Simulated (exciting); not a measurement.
# The Sr L₃ edge of SrCl₂ from the Bethe–Salpeter equation

SrCl₂ in the cubic space group Fm3̄m, a = 6.977 Å. The absorbing Sr atom has eight Cl at 3.02 Å as nearest neighbours. The Sr L₃ edge comes from the Bethe–Salpeter equation on PBE bands in exciting, an all-electron program, with 35 empty bands on 3 × 3 × 3 k-points and a Lorentzian half width of 0.69 eV. The curves differ in how much of the interaction between the excited electron and the core hole they keep.

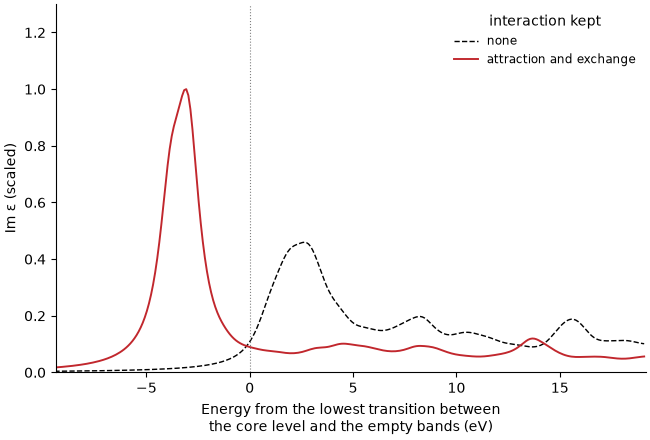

In the range drawn the curve without any interaction is highest at 2.6 eV, the one with the full interaction at −3.1 eV. Of the absorption drawn, the part below 3 eV rises from 32 to 69 %: the attraction between the electron and the hole moves weight down. The maximum at −3.1 eV lies under the onset: there the electron is bound to the core hole. On 27 k-points such energies aren't converged. Leaving out the exchange part of the interaction changes the curve by at most 1 % of its height. Fine structure above the first lines is partly a ripple of the mesh.

Unless a measurement is named, the values are calculated.

Measured cost of this study's runs, whether or not they are used above (exciting, PBE, LAPW, SrCl2, 3 atoms, k-mesh 3×3×3), on shared hosts:

| run | empty bands | hardware | runs | wall time |
| --- | --- | --- | --- | --- |
| SCF | – | 4 MPI ranks of Arm Neoverse V2 | 2 | 15 to 16 s each |
| core-level BSE | 35 | 4 MPI ranks of Arm Neoverse V2 | 1 | 6.1 min |
| independent-particle core spectrum, from stored matrix elements | 35 | 4 threads of Arm Neoverse V2 | 1 | 1.5 s |
| core-level BSE without exchange, from stored matrix elements | 35 | 4 threads of Arm Neoverse V2 | 1 | 36 s |

Each time is that of one step. Some steps read the files of earlier runs, which need not all be listed here.
